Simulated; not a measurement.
# Sb_Al in Al₂O₃: formation energy and charge states

Sb on an Al site (Sb_Al) in Al₂O₃ (R3̄c), in a supercell of 80 atoms. The energies are PBEsol results of an electronic-structure code. Formation energies are given with chemical potentials of the pure elements. For Al that is the Al-rich limit. Other conditions shift all charge states alike, by an amount that depends on the compounds of Sb too. The solid line is the lowest formation energy, dotted lines continue each charge state, and the slope is the charge.

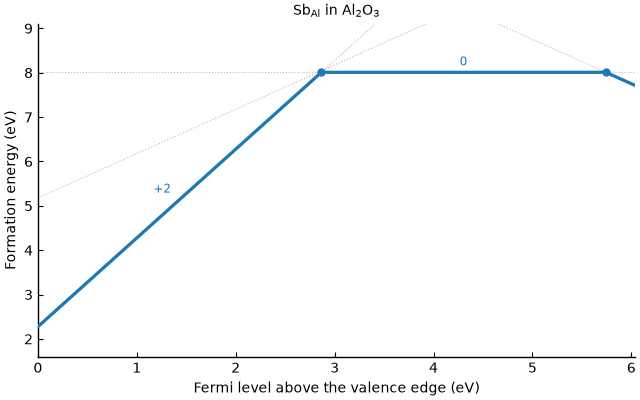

## Read from the plot

1. Which charge state is the lowest with the Fermi level 1.2 eV above the valence edge, and what does the defect cost there?
2. Where is the level ε(0/−1)?

## Answers

1. +2, at 4.68 eV.
2. 5.74 eV above the valence edge, which is 0.30 eV below the conduction edge.

Charge states from +2 to −1 were run. Charged states carry corrections for the periodic images and the potential's zero, of up to 1.59 eV. PBEsol gives a gap of 6.04 eV, probably less than the measured one, and it can misplace deep levels by an eV or more. The chemical potential of Sb is that of the pure element; where a compound with the host's elements holds it more firmly, the true limit is lower, which raises all these energies alike and leaves the levels alone.

Unless a measurement is named, the values are calculated.

Measured cost of this study's runs, whether or not they are used above, all on 4 threads of Arm Neoverse V2, shared host:

| run | level | formula | atoms | charge | k-mesh | cutoff | runs | wall time |
| --- | --- | --- | --- | --- | --- | --- | --- | --- |
| relaxation of atoms | PBEsol, spin-polarised | Al31SbO48 | 80 | -1 | 1×1×1 | 420 eV | 1 | 2.3 min |
| relaxation of atoms | PBEsol | Al31SbO48 | 80 | 0 | 1×1×1 | 420 eV | 1 | 50 s |
| relaxation of atoms | PBEsol, spin-polarised | Al31SbO48 | 80 | +1 | 1×1×1 | 420 eV | 1 | 76 s |
| relaxation of atoms | PBEsol | Al31SbO48 | 80 | +2 | 1×1×1 | 420 eV | 1 | 40 s |
| relaxation of atoms and bands | PBEsol | Al2O3 | 10 | 0 | 2×2×2 | 420 eV | 1 | 2.7 s |
| SCF and fields at the nuclei, from a saved state | PBEsol, spin-polarised | Al31SbO48 | 80 | -1 | 2×2×2 | 420 eV | 1 | 2.1 min |
| SCF, from a saved state | PBEsol | Al31SbO48 | 80 | 0 | 2×2×2 | 420 eV | 4 | 26 to 50 s each |
| SCF and fields at the nuclei, from a saved state | PBEsol, spin-polarised | Al31SbO48 | 80 | +1 | 2×2×2 | 420 eV | 1 | 83 s |
| SCF, from a saved state | PBEsol | Al31SbO48 | 80 | +2 | 2×2×2 | 420 eV | 1 | 33 s |
| SCF and bands | PBEsol | Al2O3 | 10 | 0 | 4×4×4 | 420 eV | 1 | 7.3 s |
| place-levels (post-processing) | PBEsol | Al31SbO48 | 80 | 0 | – | – | 1 | 0.54 s |

Each time is that of one step. Some steps read the files of earlier runs, which need not all be listed here.
